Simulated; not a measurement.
**Charge state −1 of H_i (bond centre, by Br) in Na3BrO (Pm-3m)**

One charge state (−1) of a hydrogen interstitial in Na3BrO (Pm-3m), run in a cell of 60 host atoms with 1 H put in.

Program: an electronic-structure code. Level of theory: plane-wave PAW DFT, PBEsol; relaxation and single points of a defect supercell at fixed charge in a uniform background. Results are calculated unless marked as measured.

### 1. The structure

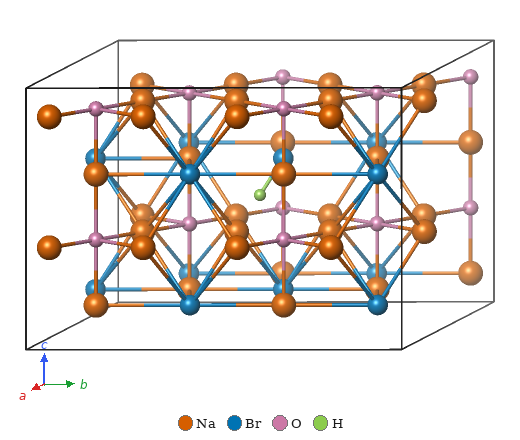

The starting structure, seen slightly off an axis (sodium orange, bromine blue, oxygen pink, hydrogen green).

The cell holds 61 atoms: 36 Na, 12 Br, 12 O and 1 H. Cell: a = 10.156 Å, b = 12.847 Å, c = 9.084 Å, α = 90.0°, β = 90.0°, γ = 108.4°. It derives from Na3BrO (space group Pm-3m). Nearest the centre at fractional (0.750, 0.625, 0.375): H61 at 0.00 Å, Br57 at 1.60 Å, Na36 at 1.61 Å, Na32 at 2.78 Å, Na24 at 2.78 Å, Na52 at 2.78 Å, Na33 at 2.78 Å, O15 at 2.78 Å. The cell carries charge −1.

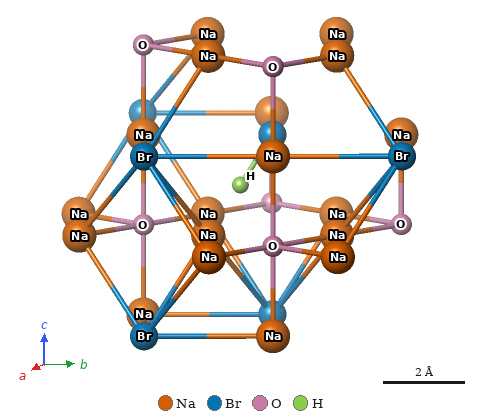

The atoms within 5 Å of the centre. Bonds to atoms that aren't drawn are left out.

Coordinates:

```xyz
61
Lattice="9.0841 4.5420 0.0000 -9.0841 9.0841 0.0000 0.0000 0.0000 9.0841" Properties=species:S:1:pos:R:3 pbc="T T T"
Na    0.0000    2.2710    2.2710
Na    4.5420    2.2710    2.2710
Na    4.5420    6.8130    2.2710
Na   -2.2710    4.5420    2.2710
Na    2.2710    4.5420    2.2710
Na    6.8130    4.5420    2.2710
Na   -2.2710    2.2710    0.0000
Na    2.2710    2.2710    0.0000
Na    2.2710    6.8130    0.0000
Br    0.0000    0.0000    0.0000
Br    0.0000    4.5420    0.0000
Br    4.5420    4.5420    0.0000
O    -2.2710    2.2710    2.2710
O     2.2710    2.2710    2.2710
O     2.2710    6.8130    2.2710
Na    0.0000    2.2710    6.8130
Na    4.5420    2.2710    6.8130
Na    4.5420    6.8130    6.8130
Na   -2.2710    4.5420    6.8130
Na    2.2710    4.5420    6.8130
Na    6.8130    4.5420    6.8130
Na   -2.2710    2.2710    4.5420
Na    2.2710    2.2710    4.5420
Na    2.2710    6.8130    4.5420
Br    0.0000    0.0000    4.5420
Br    0.0000    4.5420    4.5420
Br    4.5420    4.5420    4.5420
O    -2.2710    2.2710    6.8130
O     2.2710    2.2710    6.8130
O     2.2710    6.8130    6.8130
Na   -4.5420    6.8130    2.2710
Na    0.0000    6.8130    2.2710
Na    0.0000   11.3551    2.2710
Na   -6.8130    9.0841    2.2710
Na   -2.2710    9.0841    2.2710
Na    2.2710    9.0841    2.2710
Na   -6.8130    6.8130    0.0000
Na   -2.2710    6.8130    0.0000
Na   -2.2710   11.3551    0.0000
Br   -4.5420    4.5420    0.0000
Br   -4.5420    9.0841    0.0000
Br    0.0000    9.0841    0.0000
O    -6.8130    6.8130    2.2710
O    -2.2710    6.8130    2.2710
O    -2.2710   11.3551    2.2710
Na   -4.5420    6.8130    6.8130
Na    0.0000    6.8130    6.8130
Na    0.0000   11.3551    6.8130
Na   -6.8130    9.0841    6.8130
Na   -2.2710    9.0841    6.8130
Na    2.2710    9.0841    6.8130
Na   -6.8130    6.8130    4.5420
Na   -2.2710    6.8130    4.5420
Na   -2.2710   11.3551    4.5420
Br   -4.5420    4.5420    4.5420
Br   -4.5420    9.0841    4.5420
Br    0.0000    9.0841    4.5420
O    -6.8130    6.8130    6.8130
O    -2.2710    6.8130    6.8130
O    -2.2710   11.3551    6.8130
H     1.1336    9.0841    3.4084
```

Screening for the image-charge correction: ε∞ = 3.26, ε0 = 9.40, from a response run on this crystal (DFPT, PBEsol) at that run's own cell.

The cell's shortest repeat is 9.1 Å.

### 2. Relaxation, PBEsol

Each atom starts 0.05 Å or so off its site in a random direction. Forces are taken at one point at (¼, ¼, ¼). The cell holds 1 electron more than the neutral one, with a uniform background that keeps it neutral on the whole.

qm1.relax/input.yaml

```yaml
crystal:
  lattice:
    - [9.08406599, 4.54203299, 0.0]
    - [-4.54203299, 4.54203299, 0.0]
    - [0.0, 0.0, 4.54203299]
  atoms:
    - { symbol: Na, position: [0.16666667, 0.33333333, 0.5] }
    - { symbol: Na, position: [0.5, 0.0, 0.5] }
    - { symbol: Na, position: [0.83333333, 0.66666667, 0.5] }
    - { symbol: Na, position: [0.16666667, 0.83333333, 0.5] }
    - { symbol: Na, position: [0.5, 0.5, 0.5] }
    - { symbol: Na, position: [0.83333333, 0.16666667, 0.5] }
    - { symbol: Na, position: [0.0, 0.5, 0.0] }
    - { symbol: Na, position: [0.33333333, 0.16666667, 0.0] }
    - { symbol: Na, position: [0.66666667, 0.83333333, 0.0] }
    - { symbol: Br, position: [0.0, 0.0, 0.0] }
    - { symbol: Br, position: [0.33333333, 0.66666667, 0.0] }
    - { symbol: Br, position: [0.66666667, 0.33333333, 0.0] }
    - { symbol: O, position: [0.0, 0.5, 0.5] }
    - { symbol: O, position: [0.33333333, 0.16666667, 0.5] }
    - { symbol: O, position: [0.66666667, 0.83333333, 0.5] }
  supercell: [1, 2, 2]
  defects:
    - { interstitial: { symbol: H, position: [0.749859, 0.62507, 0.375211] } }
total_charge: -1
basis:
  ecutwfc: 420
  xc_grid: 2
hamiltonian:
  xc: pbesol
kpoints:
  mp_grid: { grid: [1, 1, 1], shift: [0.25, 0.25, 0.25] }
scf:
  occupations: { method: fixed }
  max_iter: 80
output:
  forces: true
  charged_corrections: { epsilon: 3.26, static_epsilon: 9.4 }
relax:
  f_tol: 0.02
  max_steps: 80
  random_displacement: { amplitude: 0.05, seed: 883 }
checkpoint:
  write: "../qm1.relax.run"
  compress: false
  write_wavefunctions: true
  write_every: 100000
```

Run with:

```
$ dft run input.yaml --threads 4 --pin off --max-ram 7536MiB --backend cpu --events-out ev --progress --plain --runs-dir out
```

Numbers of over 12 decimals in the logs are rounded to 6 here.

Log:

```text
[... repeated set-up lines and file paths are left out, and long positions are rounded to six places ...]
Engine: dft, aarch64-unknown-linux-gnu
Pseudopotentials: kind: paw
Pseudopotential: Na, paw, valence charge 9, recommended cutoff 420 eV (normal), Na.paw
Pseudopotential: Br, paw, valence charge 7, recommended cutoff 420 eV (normal), Br.paw
Pseudopotential: O, paw, valence charge 6, recommended cutoff 420 eV (normal), O.paw
Pseudopotential: H, paw, valence charge 1, recommended cutoff 420 eV (normal), H.paw
Functional definition: PBEsol
  exchange = pbesol_x
  correlation = pbesol_c
Crystal: 61 atoms, lattice volume = 1124.429 Å³
Basis set: ecut = 420 eV, 22007 PW (Γ), exchange–correlation on 144×180×128 points (8 copies of the dense FFT grid, shifted against one another)
Bands: 302, of which v1, the nominal top of the filled ones, is band 241 counted from 1 (240 counted from 0)
Symmetry: 1 space group operations
k-points: 1
Non-local potential: Na, projectors of the file, l = 0: 3, l = 1: 2, l = 2: 1
Non-local potential: Br, projectors of the file, l = 0: 2, l = 1: 2, l = 2: 2
Non-local potential: O, projectors of the file, l = 0: 2, l = 1: 2, l = 2: 1
Non-local potential: H, projectors of the file, l = 0: 2, l = 1: 1
PAW form: soft (Blöchl's): semilocal exchange-correlation on the pseudo side does not see the compensation charge
PAW frozen core: Na, regenerated for the run's functional, and the local potential with it (the file was generated under x = pbe(κ = 0.804, μ = 0.219515), c = pbe(β = 0.066725))
PAW frozen core: Br, regenerated for the run's functional, and the local potential with it (the file was generated under x = pbe(κ = 0.804, μ = 0.219515), c = pbe(β = 0.066725))
PAW frozen core: O, regenerated for the run's functional, and the local potential with it (the file was generated under x = pbe(κ = 0.804, μ = 0.219515), c = pbe(β = 0.066725))
PAW one-centre angular grid: Na, 110 points (default); XC on 64 Gauss nodes
PAW one-centre angular grid: Br, 110 points (default); XC on 64 Gauss nodes
PAW one-centre angular grid: O, 110 points (default); XC on 64 Gauss nodes
PAW one-centre angular grid: H, 110 points (default); XC on 64 Gauss nodes
Initial density: superposition of atomic densities (neutral atoms scaled as one to the charged cell's electrons: chi_scale 0, normalization atom), corrected by the library's trained network
Initial wavefunctions: pseudopotential atomic-orbital guess
Functional: x = pbesol(κ = 0.804, μ = 0.123457), c = pbesol(β = 0.046)
SCF iter   1: F=—  HF=-92758.346611 eV  |F-HF|=—  |Δ(HF+E_count)|=         —  Δρ=1.41e-2  dr2=3.91e0  ethr=1.77e-3  ⟨swp⟩=5.0  Hψ=866  notcnv=0  defer=59
preconditioner: auto → Resta (q_TF=auto, 2.369 Å⁻¹)  ε∞=3.9  [insulator: Δε(μ)=1.283 eV  Ē_g=7.799 eV  n_scr=252 (ndim 8)  ℏωp=13.4 eV  f_vac=0.014  ε∞_Penn≈3.9]
SCF iter   2: F=—  HF=-92757.468822 eV  |F-HF|=—  |Δ(HF+E_count)|=   8.78e-1  Δρ=5.64e-3  dr2=3.63e-1  ethr=8.10e-4  ⟨swp⟩=2.0  Hψ=397  notcnv=0  defer=59
SCF iter   3: F=—  HF=-92757.407494 eV  |F-HF|=—  |Δ(HF+E_count)|=   6.13e-2  Δρ=2.41e-3  dr2=1.12e-1  ethr=7.53e-5  ⟨swp⟩=2.0  Hψ=361  notcnv=0  defer=59
SCF iter   4: F=—  HF=-92757.393833 eV  |F-HF|=—  |Δ(HF+E_count)|=   1.37e-2  Δρ=1.22e-3  dr2=3.51e-2  ethr=2.32e-5  ⟨swp⟩=2.0  Hψ=344  notcnv=0  defer=59
SCF iter   5: F=—  HF=-92757.389694 eV  |F-HF|=—  |Δ(HF+E_count)|=   4.14e-3  Δρ=6.43e-4  dr2=8.54e-3  ethr=7.29e-6  ⟨swp⟩=3.0  Hψ=345  notcnv=0  defer=59
SCF iter   6: F=—  HF=-92757.388402 eV  |F-HF|=—  |Δ(HF+E_count)|=   1.29e-3  Δρ=1.64e-4  dr2=5.02e-4  ethr=1.77e-6  ⟨swp⟩=2.0  Hψ=376  notcnv=0  defer=59
SCF iter   7: F=—  HF=-92757.388546 eV  |F-HF|=—  |Δ(HF+E_count)|=   1.43e-4  Δρ=1.50e-4  dr2=2.88e-4  ethr=1.04e-7  ⟨swp⟩=2.0  Hψ=342  notcnv=0  defer=59
SCF iter   8: F=—  HF=-92757.388517 eV  |F-HF|=—  |Δ(HF+E_count)|=   2.83e-5  Δρ=2.97e-5  dr2=1.66e-5  ethr=5.98e-8  ⟨swp⟩=2.0  Hψ=321  notcnv=0  defer=59
SCF iter   9: F=-92757.388518 eV  HF=-92757.388519 eV  |F-HF|=1.14e-6  |Δ(HF+E_count)|=   2.03e-6  Δρ=1.22e-5  dr2=2.49e-6  ethr=2.07e-9  ⟨swp⟩=4.0  Hψ=859  notcnv=0
SCF 1 converged in 9 iterations: F = -92757.388518 eV  dr2 = 2.49e-6
  greatest PAW one-centre occupation: 1.000 electrons in one spin orbital (limit 2), on the Na atom at site 35 (counted from 0), in its partial waves of l = 1
relax step   1: F+E_penalty+E_count = -92757.38851826 eV  Δ(F+E_penalty+E_count) = +0.000e0 eV  max|allowed force component| = 2.750e0 eV/Å  Δτ_max = 0.0000 Å  (9 SCF iters, dr2 threshold 1.00e-5 eV, accepted)
[... the SCF cycles and remarks between the steps are left out from here to the last step ...]
relax step   2: F+E_penalty+E_count = -92758.53449273 eV  Δ(F+E_penalty+E_count) = -1.146e0 eV  max|allowed force component| = 1.951e0 eV/Å  Δτ_max = 0.1948 Å  (7 SCF iters, dr2 threshold 1.00e-4 eV, accepted)
relax step   3: F+E_penalty+E_count = -92759.31758109 eV  Δ(F+E_penalty+E_count) = -7.831e-1 eV  max|allowed force component| = 1.230e0 eV/Å  Δτ_max = 0.1993 Å  (7 SCF iters, dr2 threshold 1.00e-4 eV, accepted)
relax step   4: F+E_penalty+E_count = -92759.81887625 eV  Δ(F+E_penalty+E_count) = -5.013e-1 eV  max|allowed force component| = 8.719e-1 eV/Å  Δτ_max = 0.2000 Å  (7 SCF iters, dr2 threshold 1.00e-4 eV, accepted)
relax step   5: F+E_penalty+E_count = -92760.16876718 eV  Δ(F+E_penalty+E_count) = -3.499e-1 eV  max|allowed force component| = 4.031e-1 eV/Å  Δτ_max = 0.1980 Å  (6 SCF iters, dr2 threshold 1.00e-4 eV, accepted)
relax step   6: F+E_penalty+E_count = -92760.34845693 eV  Δ(F+E_penalty+E_count) = -1.797e-1 eV  max|allowed force component| = 3.401e-1 eV/Å  Δτ_max = 0.1975 Å  (6 SCF iters, dr2 threshold 3.47e-5 eV, accepted)
relax step   7: F+E_penalty+E_count = -92760.46702079 eV  Δ(F+E_penalty+E_count) = -1.186e-1 eV  max|allowed force component| = 3.157e-1 eV/Å  Δτ_max = 0.2000 Å  (6 SCF iters, dr2 threshold 2.47e-5 eV, accepted)
relax step   8: F+E_penalty+E_count = -92760.58646369 eV  Δ(F+E_penalty+E_count) = -1.194e-1 eV  max|allowed force component| = 2.231e-1 eV/Å  Δτ_max = 0.1954 Å  (5 SCF iters, dr2 threshold 7.09e-5 eV, accepted)
relax step   9: F+E_penalty+E_count = -92760.68972928 eV  Δ(F+E_penalty+E_count) = -1.033e-1 eV  max|allowed force component| = 1.343e-1 eV/Å  Δτ_max = 0.2000 Å  (6 SCF iters, dr2 threshold 2.49e-5 eV, accepted)
relax step  10: F+E_penalty+E_count = -92760.76323903 eV  Δ(F+E_penalty+E_count) = -7.351e-2 eV  max|allowed force component| = 5.153e-2 eV/Å  Δτ_max = 0.2000 Å  (7 SCF iters, dr2 threshold 6.53e-6 eV, accepted)
relax step  11: F+E_penalty+E_count = -92760.77982953 eV  Δ(F+E_penalty+E_count) = -1.659e-2 eV  max|allowed force component| = 3.302e-2 eV/Å  Δτ_max = 0.1507 Å  (9 SCF iters, accepted)
SCF iter   1: F=—  HF=-92760.791094 eV  |F-HF|=—  |Δ(HF+E_count)|=         —  Δρ=1.33e-3  dr2=1.33e-2  ethr=2.72e-5  ⟨swp⟩=5.0  Hψ=524  notcnv=0  defer=59
SCF iter   2: F=—  HF=-92760.786928 eV  |F-HF|=—  |Δ(HF+E_count)|=   4.17e-3  Δρ=7.02e-4  dr2=3.72e-3  ethr=2.76e-6  ⟨swp⟩=2.0  Hψ=432  notcnv=0  defer=59
SCF iter   3: F=—  HF=-92760.785384 eV  |F-HF|=—  |Δ(HF+E_count)|=   1.54e-3  Δρ=2.47e-4  dr2=6.42e-4  ethr=7.72e-7  ⟨swp⟩=2.0  Hψ=435  notcnv=0  defer=59
SCF iter   4: F=—  HF=-92760.785266 eV  |F-HF|=—  |Δ(HF+E_count)|=   1.18e-4  Δρ=7.50e-5  dr2=5.92e-5  ethr=1.33e-7  ⟨swp⟩=2.0  Hψ=331  notcnv=0  defer=57
SCF iter   5: F=—  HF=-92760.784469 eV  |F-HF|=—  |Δ(HF+E_count)|=   7.98e-4  Δρ=2.02e-5  dr2=4.39e-6  ethr=1.23e-8  ⟨swp⟩=2.0  Hψ=486  notcnv=0  defer=57
SCF iter   6: F=—  HF=-92760.784471 eV  |F-HF|=—  |Δ(HF+E_count)|=   1.95e-6  Δρ=1.49e-5  dr2=2.28e-6  ethr=9.12e-10  ⟨swp⟩=2.0  Hψ=354  notcnv=0  defer=57
SCF iter   7: F=-92760.784470 eV  HF=-92760.784470 eV  |F-HF|=3.53e-8  |Δ(HF+E_count)|=   3.97e-7  Δρ=2.38e-6  dr2=4.52e-8  ethr=2.07e-11  ⟨swp⟩=3.0  Hψ=883  notcnv=0
SCF 12 converged in 7 iterations: F = -92760.784470 eV  dr2 = 4.52e-8
relax step  12: F+E_penalty+E_count = -92760.78447020 eV  Δ(F+E_penalty+E_count) = -4.641e-3 eV  max|allowed force component| = 7.238e-3 eV/Å  Δτ_max = 0.0271 Å  (7 SCF iters, accepted)
NSCF: frozen V_eff on 1 k-points
the band table was solved once a step of the walk had ended and its energy, with any forces and stress, was formed, with the checks that follow a solve (1268 applications of the Hamiltonian). They found nothing against the state; [...]
SCF converged after 7 iterations
Free energy (F): -92760.784470 eV
Harris-Foulkes:  -92760.784470 eV  (|F-HF|=3.53e-8)
Internal energy: -92760.784470 eV  (E = F + TS)
E sigma→0 (E₀):  -92760.784470 eV
Fermi energy:    4.278485 eV
--- Per-component energies (eV) ---
  E_band       = -7582.336818
  E_kinetic    = 8089.391393
  E_local      = -53863.619663  (includes V_loc(G=0)·N_el)
  E_nonlocal   = 5610.289997
  E_hartree    = 19375.730130
  E_xc         = -5438.855015
  E_vxc        = -4213.315105  (∫ρ·V_xc dr)
  E_paw        = -37377.835965  (= ΣΔE_a)
  E_vpaw       = -1956.580930  (= ΣTr[D̂ρ^β])
  E_aug_tail   = 0.027166  (compensation charges beyond the density's cutoff)
  E_ewald      = -29159.412188
  E_core_change = 3.499675  (= ΣΔE_core)
  E_smearing   = -0.000000  (= −TS)
  E_closure    = -0.000000  (closes the sum)
  E_deformation_potential = -11.438011  (in the stress; not in F)
  Σ components = -92760.784470   (vs F -92760.784470, Δ=0.00e0)
--- Forces (eV/Å), atoms counted from 1 ---
  atom   1  Na    -0.00023903    -0.00070635    -0.00099757
  atom   2  Na     0.00152314    -0.00403549     0.00111906
  [... 12 atoms left out ...]
  atom  15  O     -0.00155241    -0.00718281     0.00232420
  [... 8 atoms left out ...]
  atom  24  Na    -0.00157748     0.00146043    -0.00010680
  [... 7 atoms left out ...]
  atom  32  Na     0.00018514     0.00246266    -0.00303771
  atom  33  Na     0.00133502    -0.00186727    -0.00364249
  [... 2 atoms left out ...]
  atom  36  Na     0.00100821     0.00048665    -0.00145800
  [... 6 atoms left out ...]
  atom  43  O     -0.00109896     0.00516461     0.00165198
  [... 7 atoms left out ...]
  atom  51  Na    -0.00142896     0.00191069     0.00122516
  atom  52  Na    -0.00179725    -0.00227192     0.00038225
  [... 4 atoms left out ...]
  atom  57  Br    -0.00047852     0.00053937     0.00334549
  [... 3 atoms left out ...]
  atom  61  H      0.00037916    -0.00187668     0.00050533
  max |Σ_I F_I| component: 2.23e-4 eV/Å
--- Charged-cell corrections in eV (Makov–Payne, q = -1.000 e, ε = 9.400) ---
  F (periodic)     = -92760.784470  (uncorrected; the corrections below are reported, never added to it)
  E_corr1          = +0.204511  (monopole, q²α_M/2εL)
  F Makov-Payne    = -92760.579959  (F + E_corr1; no measured alignment; for a localised charge, not one spread in a band: unchecked)
  no potential alignment in this run, which stands beside a crystal: run the host's input off dft write-host-input, and read the two finished runs by dft place-levels (neither reads a slab, a wire or a sheet, whose cell leaves a vacuum)
--- Band table (eV) ---
  k-point 0: bands = ["-46.5531", "-46.5432", "-46.4979", "-46.4970", [... 294 left out ...] "11.2528", "11.2949", "11.3592", "11.4117"]
--- Relaxed structure (12 steps of the walk, 12 accepted, 0 SCFs on fresh bases) ---
  F+E_penalty+E_count = -92760.78447020 eV   max|allowed force component| = 7.238e-3 eV/Å
  atoms:
    - { symbol: Na, position: [0.164340, 0.164667, 0.245326] }
    - { symbol: Na, position: [0.499236, 0.002903, 0.244428] }
    [... 12 atoms left out ...]
    - { symbol: O, position: [0.664183, 0.415257, 0.244668] }
    [... 8 atoms left out ...]
    - { symbol: Na, position: [0.675706, 0.426749, 0.497925] }
    [... 7 atoms left out ...]
    - { symbol: Na, position: [0.503841, 0.505518, 0.250455] }
    - { symbol: Na, position: [0.826792, 0.830660, 0.253979] }
    [... 2 atoms left out ...]
    - { symbol: Na, position: [0.831713, 0.583544, 0.263995] }
    [... 6 atoms left out ...]
    - { symbol: O, position: [-0.000926, 0.751981, 0.244785] }
    [... 7 atoms left out ...]
    - { symbol: Na, position: [0.831830, 0.583668, 0.732062] }
    - { symbol: Na, position: [-0.010956, 0.740156, 0.498116] }
    [... 4 atoms left out ...]
    - { symbol: Br, position: [0.626639, 0.689335, 0.497982] }
    [... 3 atoms left out ...]
    - { symbol: H, position: [0.831418, 0.583977, 0.498035] }
```

Run time: 2.3 min. Hardware: 4 threads of Arm Neoverse V2, shared host; peak memory 2 GiB; 8.7 min of CPU time.

The steps of the relaxation:

| step | energy less that of the first step (eV) | largest force component (eV/Å) |
| --- | --- | --- |
| 1 | 0.0000 | 2.7503 |
| 2 | -1.1460 | 1.9508 |
| 3 | -1.9291 | 1.2305 |
| 4 | -2.4304 | 0.8719 |
| 5 | -2.7802 | 0.4031 |
| 6 | -2.9599 | 0.3401 |
| 7 | -3.0785 | 0.3157 |
| 8 | -3.1979 | 0.2231 |
| 9 | -3.3012 | 0.1343 |
| 10 | -3.3747 | 0.0515 |
| 11 | -3.3913 | 0.0330 |
| 12 | -3.3960 | 0.0072 |

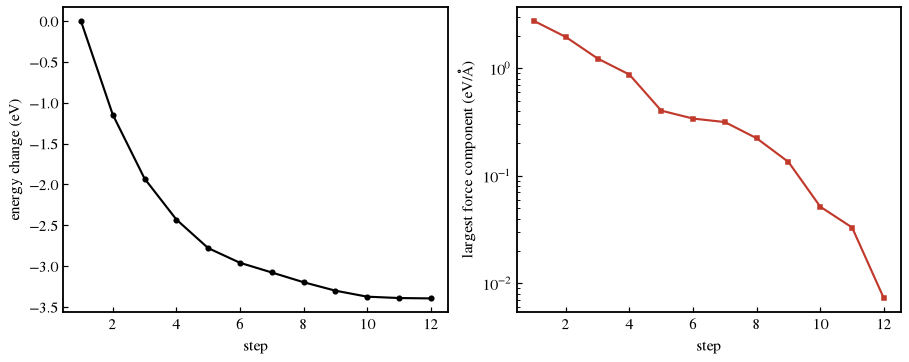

Energy and largest force along the relaxation.

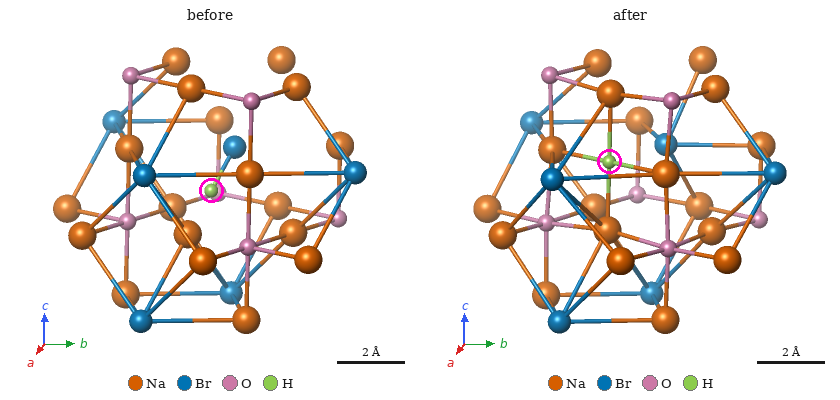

Before and after: the atoms that start within 5 Å of the centre. H61, which moves most, is ringed if it is among them. Bonds to atoms that aren't drawn are left out.

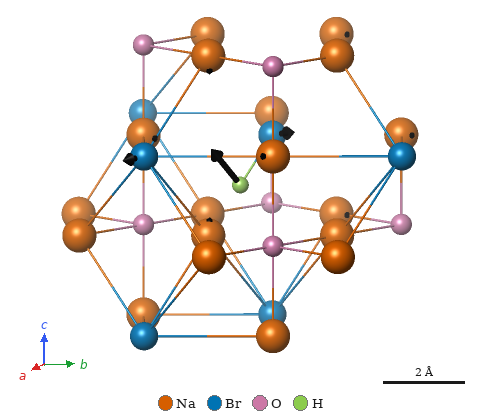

Displacements in the relaxation from the typed sites near the centre, scaled, the mean shift taken out; the longest in the cell stands for 1.58 Å. Bonds to atoms that aren't drawn are left out.

The atoms that moved most (Å, from the sites as typed, ahead of the random displacement, the mean shift of all atoms taken out):

| atom | dx | dy | dz | length |
| --- | --- | --- | --- | --- |
| H61 | 1.114 | 0.002 | 1.115 | 1.576 |
| Br57 | -0.570 | 0.029 | -0.019 | 0.571 |
| Br55 | 0.527 | -0.031 | -0.020 | 0.528 |
| Na51 | -0.017 | 0.001 | -0.163 | 0.164 |
| Na24 | -0.010 | 0.137 | -0.019 | 0.139 |
| Na52 | -0.010 | -0.134 | -0.018 | 0.136 |
| Na36 | -0.017 | -0.001 | 0.127 | 0.128 |
| Br56 | -0.109 | 0.009 | -0.018 | 0.110 |

The largest force component ends at 0.0072 eV/Å, within the tolerance of 0.02 eV/Å. The energy fell by 3.40 eV, counted from the randomly displaced start.

Neighbours of H61 at the end:

| atom | distance (Å) |
| --- | --- |
| Na51 | 2.126 |
| Na36 | 2.126 |
| Na52 | 2.135 |
| Na24 | 2.136 |
| Br57 | 2.817 |
| Br55 | 2.821 |
| O43 | 3.244 |
| O30 | 3.246 |
| O58 | 3.246 |
| O15 | 3.248 |

(Continued in part 2 of 2.)

[Logs are printed without paths, hosts, clocks, repeated set-up lines and the standing remarks that a program may print on its own settings, such as how far it seeks lower states.]

[Hosts, paths, dates, database ids (printed as entryN), source tags and the programs' standing remarks are cut or masked in the printed files.]

[A defect's name tells the site on which it was built; relaxed atoms can leave that site.]

[For some hosts the program warned that the k-mesh of the response run may be too coarse for force constants and the static dielectric constant; such warnings are not shown here.]
